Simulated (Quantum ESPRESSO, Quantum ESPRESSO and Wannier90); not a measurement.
## Berry curvature and Hall response of Mn3ZnN

How large a transverse current does the Berry curvature of Mn3ZnN drive, and how does it follow the filling?

Program: Quantum ESPRESSO and Wannier90. Level of theory: PBE, plane waves, spinors with spin–orbit coupling; Wannier interpolation. Results are calculated unless marked as measured.

### 1. Set-up

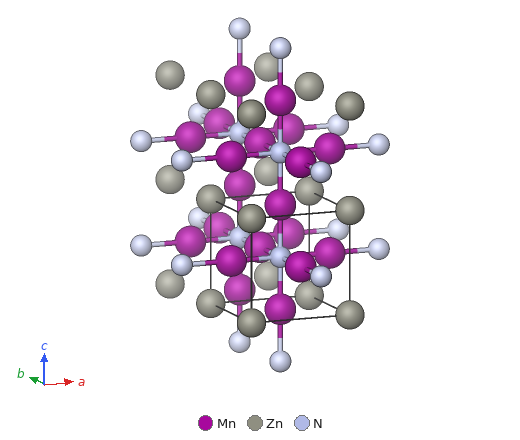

The cell as given, slightly off an axis (manganese purple, zinc grey, nitrogen light blue). 1×2×2 cells are drawn. Some periodic images of atoms are drawn too.

The cell is taken from the Crystallography Open Database. 

### 2. Self-consistent run

Anomalous and spin Hall currents need spin–orbit coupling here, so the states are spinors from the start. The run fixes the density and the energy scale for the windows of the Wannier step. With the coupling on, the direction of the moments lowers the symmetry and decides which components may be finite.

Starting order: Gamma5g triangular.

Input file scf.in:

```
&control
  calculation = 'scf', prefix = 'w', outdir = './tmp', pseudo_dir = './pseudo'
/
&system
  ibrav = 0, nat = 5, ntyp = 5
  ecutwfc = 72
  occupations = 'smearing', smearing = 'fd', degauss = 0.003675
  nbnd = 115
  noncolin = .true., lspinorb = .true.
  starting_magnetization(1) = 0.300, angle1(1) = 135.0000, angle2(1) = 90.0000
  starting_magnetization(2) = 0.300, angle1(2) = 45.0000, angle2(2) = 180.0000
  starting_magnetization(3) = 0.300, angle1(3) = 90.0000, angle2(3) = -45.0000
/
&electrons
  conv_thr = 1e-09, mixing_beta = 0.4, mixing_mode = 'plain', electron_maxstep = 100
/
CELL_PARAMETERS angstrom
 3.90200000 0.00000000 0.00000000
 0.00000000 3.90200000 0.00000000
 0.00000000 0.00000000 3.90200000
ATOMIC_SPECIES
 Mn1 1.0 Mn.upf
 Mn2 1.0 Mn.upf
 Mn3 1.0 Mn.upf
 Zn 1.0 Zn.upf
 N 1.0 N.upf
ATOMIC_POSITIONS crystal
 Mn1 0.00000000 0.50000000 0.50000000
 Mn2 0.50000000 0.00000000 0.50000000
 Mn3 0.50000000 0.50000000 0.00000000
 Zn 0.00000000 0.00000000 0.00000000
 N 0.50000000 0.50000000 0.50000000
K_POINTS automatic
 5 5 5 0 0 0
```

Launch:

```bash
$ OMP_NUM_THREADS=1 mpirun -n 8 pw.x -nk 8 -in scf.in > scf.out
```

The log of the run:

```text
[excerpt: banner, timings and solver notes left out]
Program PWSCF v.7.5 starts
     bravais-lattice index     =            0
     lattice parameter (alat)  =       7.3737  a.u.
     unit-cell volume          =     400.9206 (a.u.)^3
     number of atoms/cell      =            5
     number of atomic types    =            5
     number of electrons       =        70.00
     number of Kohn-Sham states=          115
     kinetic-energy cutoff     =      72.0000  Ry
     charge density cutoff     =     288.0000  Ry
     scf convergence threshold =      1.0E-09
     mixing beta               =       0.4000
     number of iterations used =            8  plain     mixing
     Exchange-correlation= PBE
                           (   1   4   3   4   0   0   0)
     Noncollinear calculation with spin-orbit
     celldm(1)=   7.373711  celldm(2)=   0.000000  celldm(3)=   0.000000
     celldm(4)=   0.000000  celldm(5)=   0.000000  celldm(6)=   0.000000
     crystal axes: (cart. coord. in units of alat)
               a(1) = (   1.000000   0.000000   0.000000 )
               a(2) = (   0.000000   1.000000   0.000000 )
               a(3) = (   0.000000   0.000000   1.000000 )
     reciprocal axes: (cart. coord. in units 2 pi/alat)
               b(1) = (  1.000000  0.000000  0.000000 )
[... cut ...]
     estimated scf accuracy    <       0.00000029 Ry
     total magnetization       =    -0.00    -0.00     0.00 Bohr mag/cell
     absolute magnetization    =     9.13 Bohr mag/cell
     iteration #100     ecut=    72.00 Ry     beta= 0.40
     total energy              =   -1092.24474305 Ry
     estimated scf accuracy    <       0.00000064 Ry
     total magnetization       =    -0.00     0.00    -0.00 Bohr mag/cell
     absolute magnetization    =     9.13 Bohr mag/cell
     End of self-consistent calculation
     convergence NOT achieved after 100 iterations: stopping
     XML data file, charge density
     Called by init_run:
     Called by electrons:
     Called by c_bands:
     Called by *egterg:
     Called by h_psi:
                                        0.00s GPU  (    3899 calls)
     General routines
     Parallel routines
=------------------------------------------------------------------------------=
   JOB DONE.
=------------------------------------------------------------------------------=
=------------------------------------------------------------------------------=
   JOB DONE.
=------------------------------------------------------------------------------=
```

The job ended after 27 min (8 MPI ranks of Arm Neoverse V2, shared host).

The run stopped without converging, so none of its numbers is a property of the system.

### 3. What came out

```json
{"Hall conductivities": "none obtained"}
```

**Reading.** The self-consistent run didn't converge, so no Wannier model was built.

[Logs and program files are shortened in this print: banners, set-up blocks, solver, clock and traceback lines can be left out without a mark of their own.]

[Logs are printed without paths, hosts, clocks, repeated set-up lines and the standing remarks that a program may print on its own settings, such as how far it seeks lower states.]

[Hosts, paths, dates, database ids (printed as entryN), source tags and the programs' standing remarks are cut or masked in the printed files.]

[Where a cell is said to come from a database of computed structures, the database is the Materials Project.]

[Lattice constants of own cells that a recipe calls measured were typed without a cited source.]
